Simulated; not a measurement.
## CaLa2S4 (I-42d): relaxation for a chemical potential

Wanted: CaLa2S4 (I-42d) at rest, in the settings of the defect cells.

Calculated with an electronic-structure code; plane-wave PAW DFT, PBEsol; relaxation of a reference phase for chemical potentials; PAW set soft_1.

## 1. Set-up

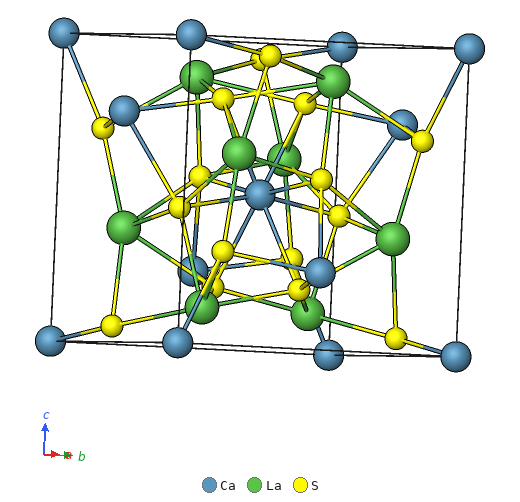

The cell as given, slightly off an axis (calcium blue, lanthanum green, sulfur yellow). This picture shows the conventional cell, with its axes. Some periodic images of atoms are drawn too.

## 2. Reference phase

Cell and atoms are relaxed together, until forces and stress fall under their thresholds.

pbesol/input.yaml reads:

```yaml
crystal:
  lattice:
    - [-4.3410624, 4.3410624, 4.3709509]
    - [4.3410624, -4.3410624, 4.3709509]
    - [4.3410624, 4.3410624, -4.3709509]
  atoms:
    - { symbol: Ca, position: [0.0, 0.0, 0.0] }
    - { symbol: Ca, position: [0.75, 0.25, 0.5] }
    - { symbol: La, position: [0.875, 0.49433942, 0.11933942] }
    - { symbol: La, position: [0.50566058, 0.625, 0.38066058] }
    - { symbol: La, position: [0.375, 0.75566058, 0.88066058] }
    - { symbol: La, position: [0.24433942, 0.125, 0.61933942] }
    - { symbol: S, position: [0.12381556, 0.37622795, 0.89137765] }
    - { symbol: S, position: [0.12622795, 0.37381556, 0.39137765] }
    - { symbol: S, position: [0.62377205, 0.5151497, 0.74758761] }
    - { symbol: S, position: [0.98243791, 0.7348503, 0.60862235] }
    - { symbol: S, position: [0.2651497, 0.87377205, 0.24758761] }
    - { symbol: S, position: [0.62618444, 0.01756209, 0.75241239] }
    - { symbol: S, position: [0.76756209, 0.87618444, 0.25241239] }
    - { symbol: S, position: [0.4848503, 0.23243791, 0.10862235] }
basis:
  ecutwfc: 420
  xc_grid: 2
hamiltonian:
  xc: pbesol
  pseudopotentials: { kind: paw, paw: { folder: soft_1 }, xc_functional: pbe }
kpoints:
  mp_grid: { grid: [5, 5, 5] }
scf:
  occupations: { method: fermi_dirac, width: 0.01 }
  max_iter: 150
output:
  forces: true
  stress: true
relax:
  f_tol: 0.01
  max_steps: 60
  cell: {}
checkpoint:
  write: "../pbesol.run"
  compress: false
  write_wavefunctions: false
  write_every: 100000
```

On the command line:

```sh
dft run input.yaml --threads 4 --pin off --max-ram 7536MiB --backend cpu --events-out ev --progress --plain --runs-dir out
```

Numbers of over 12 decimals in the logs are rounded to 6 here.

Log:

```text
[... repeated set-up lines and file paths are left out, and long positions are rounded to six places ...]
Engine: dft, aarch64-unknown-linux-gnu
Pseudopotentials: kind: paw
Pseudopotential: Ca, paw, valence charge 10, recommended cutoff 420 eV (normal), soft_1/Ca.paw
Pseudopotential: La, paw, valence charge 11, recommended cutoff 420 eV (normal), soft_1/La.paw
Pseudopotential: S, paw, valence charge 6, recommended cutoff 420 eV (normal), soft_1/S.paw
Functional definition: PBEsol
  exchange = pbesol_x
  correlation = pbesol_c
Crystal: 14 atoms, lattice volume = 329.479 Å³
Basis set: ecut = 420 eV, 6483 PW (Γ), exchange–correlation on 108×108×108 points (8 copies of the dense FFT grid, shifted against one another)
Bands: 70, of which v1, the nominal top of the filled ones, is band 56 counted from 1 (55 counted from 0)
Symmetry: 8 space group operations
Space group: I-42d (ITA 122), of the structure as read, at distance tolerance 6.9e-5 Å
k-points: 18 of 125 (time reversal used)
Non-local potential: Ca, projectors of the file, l = 0: 3, l = 1: 2, l = 2: 2
Non-local potential: La, projectors of the file, l = 0: 3, l = 1: 2, l = 2: 2, l = 3: 3
Non-local potential: S, projectors of the file, l = 0: 2, l = 1: 2, l = 2: 1
PAW form: soft (Blöchl's): semilocal exchange-correlation on the pseudo side does not see the compensation charge
PAW frozen core: Ca, regenerated for the run's functional, and the local potential with it (the file was generated under x = pbe(κ = 0.804, μ = 0.219515), c = pbe(β = 0.066725))
PAW frozen core: La, regenerated for the run's functional, and the local potential with it (the file was generated under x = pbe(κ = 0.804, μ = 0.219515), c = pbe(β = 0.066725))
PAW frozen core: S, regenerated for the run's functional, and the local potential with it (the file was generated under x = pbe(κ = 0.804, μ = 0.219515), c = pbe(β = 0.066725))
PAW one-centre angular grid: Ca, 110 points (default); XC on 64 Gauss nodes
PAW one-centre angular grid: La, 590 points (default); XC on 64 Gauss nodes
PAW one-centre angular grid: S, 110 points (default); XC on 64 Gauss nodes
Initial density: superposition of atomic densities (chi_scale 0.1, normalization cell, long waves kept (reshape's long-wave potential 0.00 eV rms))
Initial wavefunctions: pseudopotential atomic-orbital guess
Functional: x = pbesol(κ = 0.804, μ = 0.123457), c = pbesol(β = 0.046)
SCF iter   1: F=—  HF=-35344.951046 eV  |F-HF|=—  |Δ(HF+E_count)|=         —  Δρ=3.09e-2  dr2=4.90e0  ethr=3.10e-3  ⟨swp⟩=9.2  Hψ=5856  notcnv=0
preconditioner: auto → Resta (q_TF=auto, 2.279 Å⁻¹)  ε∞=5.1  [insulator: Δε(μ)=1.612 eV  Ē_g=9.426 eV  σ=0.010 eV  W_gap=1.00  n_scr=62 (ndim 8)  ℏωp=19.2 eV  f_vac=0.000  D(μ)=0.00/eV (n_scr^D=0)  ε∞_Penn≈5.1]
SCF iter   2: F=—  HF=-35343.752818 eV  |F-HF|=—  |Δ(HF+E_count)|=    1.20e0  Δρ=1.34e-2  dr2=6.29e-1  ethr=3.10e-3  ⟨swp⟩=5.7  Hψ=3698  notcnv=0  defer=158
SCF iter   3: F=—  HF=-35343.649267 eV  |F-HF|=—  |Δ(HF+E_count)|=   1.04e-1  Δρ=6.01e-3  dr2=1.23e-1  ethr=5.61e-4  ⟨swp⟩=3.3  Hψ=2473  notcnv=0  defer=163
SCF iter   4: F=—  HF=-35343.648809 eV  |F-HF|=—  |Δ(HF+E_count)|=   4.58e-4  Δρ=1.06e-3  dr2=4.71e-3  ethr=1.10e-4  ⟨swp⟩=4.7  Hψ=2382  notcnv=0  defer=163
SCF iter   5: F=—  HF=-35343.649980 eV  |F-HF|=—  |Δ(HF+E_count)|=   1.17e-3  Δρ=2.45e-4  dr2=2.53e-4  ethr=4.21e-6  ⟨swp⟩=3.2  Hψ=1806  notcnv=0  defer=163
SCF iter   6: F=—  HF=-35343.650073 eV  |F-HF|=—  |Δ(HF+E_count)|=   9.22e-5  Δρ=5.06e-5  dr2=1.08e-5  ethr=2.26e-7  ⟨swp⟩=2.0  Hψ=1904  notcnv=0  defer=163
SCF iter   7: F=—  HF=-35343.649973 eV  |F-HF|=—  |Δ(HF+E_count)|=   9.96e-5  Δρ=1.13e-5  dr2=5.17e-7  ethr=9.68e-9  ⟨swp⟩=2.1  Hψ=2133  notcnv=0  defer=163
SCF iter   8: F=-35343.649973 eV  HF=-35343.649973 eV  |F-HF|=1.02e-9  |Δ(HF+E_count)|=   1.75e-7  Δρ=2.43e-6  dr2=2.37e-8  ethr=8.93e-11  ⟨swp⟩=5.9  Hψ=4877  notcnv=0
SCF 1 converged in 8 iterations: F = -35343.649973 eV  dr2 = 2.37e-8
  greatest PAW one-centre occupation: 0.995 electrons in one spin orbital (limit 2), on the Ca atom at site 1 (counted from 0), in its partial waves of l = 0
relax step   1: F+E_penalty+E_count = -35343.64997312 eV  Δ(F+E_penalty+E_count) = +0.000e0 eV  max|allowed force component| = 5.396e-2 eV/Å  Δτ_max = 0.0000 Å  P = -3.049 GPa  Ω = 329.479 Å³  (8 SCF iters, dr2 threshold 1.00e-7 eV, accepted)
[... the SCF cycles and remarks between the steps are left out from here to the last step ...]
relax step   2: F+E_penalty+E_count = -35343.62039844 eV  Δ(F+E_penalty+E_count) = +2.957e-2 eV  max|allowed force component| = 2.839e-1 eV/Å  Δτ_max = 0.0333 Å  P = +4.193 GPa  Ω = 300.494 Å³  energy of the carried Pulay correction = +2.277e-3 eV  (6 SCF iters, dr2 threshold 1.40e-6 eV, rejected (line search))
relax step   3: F+E_penalty+E_count = -35343.80427696 eV  Δ(F+E_penalty+E_count) = -1.543e-1 eV  max|allowed force component| = 5.616e-2 eV/Å  Δτ_max = 0.0259 Å  P = -0.446 GPa  Ω = 316.471 Å³  energy of the carried Pulay correction = +9.967e-4 eV  (9 SCF iters, accepted)
relax step   4: F+E_penalty+E_count = -35343.81103508 eV  Δ(F+E_penalty+E_count) = -6.758e-3 eV  max|allowed force component| = 6.041e-2 eV/Å  Δτ_max = 0.0406 Å  P = -0.115 GPa  Ω = 313.997 Å³  energy of the carried Pulay correction = +1.191e-3 eV  (6 SCF iters, dr2 threshold 7.00e-7 eV, accepted)
relax step   5: F+E_penalty+E_count = -35343.81521013 eV  Δ(F+E_penalty+E_count) = -4.175e-3 eV  max|allowed force component| = 1.657e-3 eV/Å  Δτ_max = 0.0162 Å  P = -0.000 GPa  Ω = 313.886 Å³  energy of the carried Pulay correction = +1.200e-3 eV  (6 SCF iters, dr2 threshold 2.28e-7 eV, accepted)
Basis set: ecut = 420 eV, 6115 PW (Γ), exchange–correlation on 100×100×100 points (8 copies of the dense FFT grid, shifted against one another)
Initial wavefunctions: pseudopotential atomic-orbital guess (no wavefunctions were taken with the density)
iter 1 solved again at ethr=1.49e-6 eV; its pass at ethr=3.10e-3 eV (dr2=1.67e-3 eV) is discarded
SCF iter   1: F=—  HF=-35343.814189 eV  |F-HF|=—  |Δ(HF+E_count)|=         —  Δρ=3.01e-5  dr2=3.24e-7  ethr=1.49e-6  ⟨swp⟩=7.4  Hψ=10596  notcnv=0
eigensolver tolerance schedule: the retry pair's looser diagonalisation over-reported the residual by 5167.90 of it (diagonalisation noise at an unbounded share of the residual, at the tolerance the schedule requests for it); [...]
SCF iter   2: F=—  HF=-35343.814090 eV  |F-HF|=—  |Δ(HF+E_count)|=   9.91e-5  Δρ=1.67e-5  dr2=1.33e-7  ethr=2.89e-10  ⟨swp⟩=4.1  Hψ=3360  notcnv=0
SCF iter   3: F=—  HF=-35343.814090 eV  |F-HF|=—  |Δ(HF+E_count)|=   3.54e-7  Δρ=4.28e-6  dr2=1.11e-8  ethr=1.19e-10  ⟨swp⟩=2.0  Hψ=1836  notcnv=0
SCF iter   4: F=—  HF=-35343.814090 eV  |F-HF|=—  |Δ(HF+E_count)|=   2.70e-8  Δρ=6.75e-7  dr2=2.27e-9  ethr=9.94e-12  ⟨swp⟩=2.0  Hψ=1692  notcnv=0
SCF iter   5: F=—  HF=-35343.814090 eV  |F-HF|=—  |Δ(HF+E_count)|=  5.82e-10  Δρ=2.30e-7  dr2=2.39e-10  ethr=2.03e-12  ⟨swp⟩=2.0  Hψ=1692  notcnv=0
SCF iter   6: F=-35343.814090 eV  HF=-35343.814090 eV  |F-HF|=7.28e-12  |Δ(HF+E_count)|=  5.09e-11  Δρ=2.64e-8  dr2=1.89e-12  ethr=1.00e-12  ⟨swp⟩=5.1  Hψ=4355  notcnv=0
SCF 6 converged in 6 iterations: F = -35343.814090 eV  dr2 = 1.89e-12
relax step   6: F+E_penalty+E_count = -35343.81408990 eV  Δ(F+E_penalty+E_count) = +1.120e-3 eV  max|allowed force component| = 1.698e-3 eV/Å  Δτ_max = 0.0000 Å  P = -0.001 GPa  Ω = 313.886 Å³  stress off target by 2.34e-3 GPa  SCF on the basis re-selected at this cell (its energy is not comparable with the rows above)  (6 SCF iters)
basis re-selected at this cell: Δ(F+E_penalty+E_count) = +1.120e-3 eV, ΔP = -0.001 GPa vs the last step (what re-selecting the basis moved, of the pressure what is left beyond the Pulay correction that the steps carried, after the strain that the cell walked [...]
SCF converged after 6 iterations
Free energy (F): -35343.814090 eV
Harris-Foulkes:  -35343.814090 eV  (|F-HF|=7.28e-12)
Internal energy: -35343.814090 eV  (E = F + TS)
E sigma→0 (E₀):  -35343.814090 eV
Fermi energy:    9.895232 eV
--- Per-component energies (eV) ---
  E_band       = -288.115286
  E_kinetic    = 2106.632719
  E_local      = -3152.105676  (includes V_loc(G=0)·N_el)
  E_nonlocal   = 815.357355
  E_hartree    = 1017.256878
  E_xc         = -1535.003370
  E_vxc        = -1568.975884  (∫ρ·V_xc dr)
  E_paw        = -27743.416799  (= ΣΔE_a)
  E_vpaw       = -523.537545  (= ΣTr[D̂ρ^β])
  E_aug_tail   = -0.000012  (compensation charges beyond the density's cutoff)
  E_ewald      = -6853.944513
  E_core_change = 1.409329  (= ΣΔE_core)
  E_smearing   = -0.000000  (= −TS)
  E_closure    = 0.000000  (closes the sum)
  Σ components = -35343.814090   (vs F -35343.814090, Δ=0.00e0)
--- Forces (eV/Å), atoms counted from 1 ---
  atom   1  Ca    -0.00000000     0.00000000    -0.00000000
  atom   2  Ca    -0.00000000    -0.00000000    -0.00000000
  atom   3  La    -0.00015294     0.00000000     0.00000000
  atom   4  La    -0.00000000     0.00015294     0.00000000
  atom   5  La     0.00015294     0.00000000     0.00000000
  atom   6  La    -0.00000000    -0.00015294     0.00000000
  atom   7  S     -0.00122286    -0.00169752    -0.00090235
  atom   8  S     -0.00169752    -0.00122286    -0.00090235
  atom   9  S     -0.00169752     0.00122286     0.00090235
  atom  10  S      0.00169752     0.00122286    -0.00090235
  atom  11  S      0.00122286    -0.00169752     0.00090235
  atom  12  S     -0.00122286     0.00169752     0.00090235
  atom  13  S      0.00169752    -0.00122286     0.00090235
  atom  14  S      0.00122286     0.00169752    -0.00090235
  max |Σ_I F_I| component: 1.08e-17 eV/Å
--- Stress (GPa, compression-positive) ---
       -0.002339      -0.000000       0.000000
        0.000000      -0.002339       0.000000
        0.000000      -0.000000       0.000851
  P = ⅓ Tr σ = -0.0013 GPa (-0.013 kbar)
--- Relaxed structure (5 steps of the walk, 4 accepted, 1 SCFs on fresh bases) ---
  F+E_penalty+E_count = -35343.81408990 eV   max|allowed force component| = 1.698e-3 eV/Å   (the final SCF, on the basis selected at the relaxed cell)
  cell:  # Å, volume = 313.8865 Å³
    - [-4.273642, 4.273642, 4.296515]
    - [4.273642, -4.273642, 4.296515]
    - [4.273642, 4.273642, -4.296515]
  atoms:
    - { symbol: Ca, position: [1.1319783035796261e-19, 2.273715586256136e-19, 0] }
    - { symbol: Ca, position: [0.75, 0.250000, 0.5] }
    - { symbol: La, position: [0.875000, 0.495568, 0.120568] }
    - { symbol: La, position: [0.504432, 0.625000, 0.379432] }
    - { symbol: La, position: [0.375, 0.754432, 0.879432] }
    - { symbol: La, position: [0.245568, 0.125000, 0.620568] }
    - { symbol: S, position: [0.123106, 0.375189, 0.897182] }
    - { symbol: S, position: [0.125189, 0.373106, 0.397182] }
    - { symbol: S, position: [0.624811, 0.521994, 0.747918] }
    - { symbol: S, position: [0.975924, 0.728006, 0.602818] }
    - { symbol: S, position: [0.271994, 0.874811, 0.247918] }
    - { symbol: S, position: [0.626894, 0.024076, 0.752082] }
    - { symbol: S, position: [0.774076, 0.876894, 0.252082] }
    - { symbol: S, position: [0.478006, 0.225924, 0.102818] }
```

The job ended after 65 s (4 threads of Arm Neoverse V2, shared host; peak memory 1 GiB).

The steps of the relaxation:

```tsv
step	energy less that of the first step (eV)	largest force component (eV/Å)	pressure (GPa)	volume (Å³)
1	0.0000	0.0540	-3.05	329.48
2	0.0296	0.2838	4.19	300.49
3	-0.1543	0.0562	-0.45	316.47
4	-0.1611	0.0604	-0.12	314.00
5	-0.1652	0.0017	0.00	313.89
6*	-0.1641	0.0017	0.00	313.89
```

Relaxation steps marked * repeat the geometry before them on a plane-wave basis chosen anew for their cell, so energy and pressure can jump there. Relaxation step 2 was tried and not accepted.

Forces are held to the 8 operations that the run works with; a distortion that breaks them can't arise in this run.

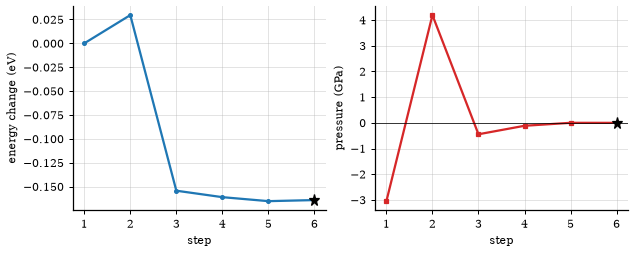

Energy and pressure along the relaxation. Stars mark steps on a basis chosen anew.

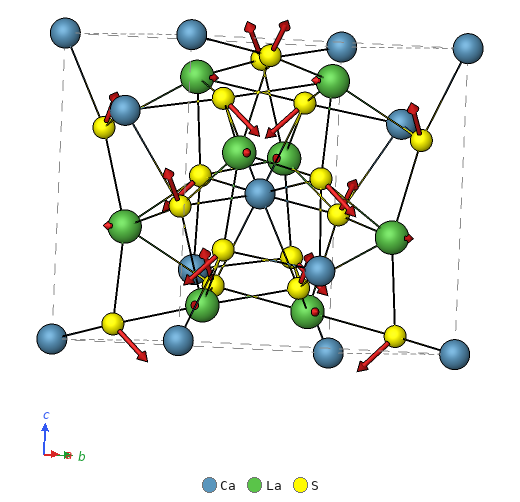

Displacements in the relaxation, exaggerated, measured against the changing cell; the longest in the cell stands for 0.05 Å. Some periodic images of atoms are drawn too.

```tsv
conventional cell, symmetrised	before	after	change
a (Å)	8.682	8.547	-1.6 %
b (Å)	8.682	8.547	-1.6 %
c (Å)	8.742	8.593	-1.7 %
volume (Å³/atom)	23.53	22.42	-4.7 %
```

The atoms that moved most (Å, as changes of fractional coordinates times the final cell):

```tsv
atom	dx	dy	dz	length
S14	-0.023	-0.026	-0.032	0.048
S7	0.023	0.026	-0.032	0.048
S8	0.026	0.023	-0.032	0.048
S9	0.026	-0.023	0.032	0.048
S11	-0.023	0.026	0.032	0.048
S10	-0.026	-0.023	-0.032	0.048
S12	0.023	-0.026	0.032	0.048
S13	-0.026	0.023	0.032	0.048
```

The relaxed structure:

```xyz
14
Lattice="-4.2736 4.2736 4.2965 4.2736 -4.2736 4.2965 4.2736 4.2736 -4.2965" Properties=species:S:1:pos:R:3 pbc="T T T"
Ca    0.0000    0.0000    0.0000
Ca    0.0000    4.2736    2.1483
La   -1.1063    2.1368    5.3706
La    2.1368    1.1063    3.2224
La    5.3799    2.1368    1.0741
La    2.1368    3.1674   -1.0741
S     4.9115    2.7569   -1.7138
S     2.7569    0.6379    0.4344
S     2.7569    3.6357    1.7138
S     1.5167    3.6357    4.7309
S     3.6357   -1.5167    3.8621
S     0.6379    5.7904   -0.4344
S     1.5167    0.6379    6.0103
S    -0.6379    1.5167    2.5827
```

This step gave:

| Item | Value |
| --- | --- |
| energy per atom on the program's zero | -2524.5581 eV |

The relaxation ends with a largest force component of 0.0017 eV/Å and a pressure of 0.00 GPa.

## 3. What came out

* formation energy from Ca (fcc), La (dhcp) and S (Pnnm): -2.245 eV/atom
* volume per atom, start and end: 23.53 and 22.42 Å³
* cell vectors at the end, lengths: 7.415, 7.415, 7.415 Å

The cell shrank by 4.7 % in volume. From the first step to the last the energy fell by 0.164 eV, across changes of basis, and the largest move was 0.048 Å (S14 and 7 other atoms alike). The energy per atom is on the program's own zero and has a meaning only in differences between runs alike.

[Logs are printed without paths, hosts, clocks, repeated set-up lines and the standing remarks that a program may print on its own settings, such as how far it seeks lower states.]

[Elemental Th, Pa, Ac and Ra were run at their measured lattice, without relaxation.]

[Hosts, paths, dates, database ids (printed as entryN), source tags and the programs' standing remarks are cut or masked in the printed files.]
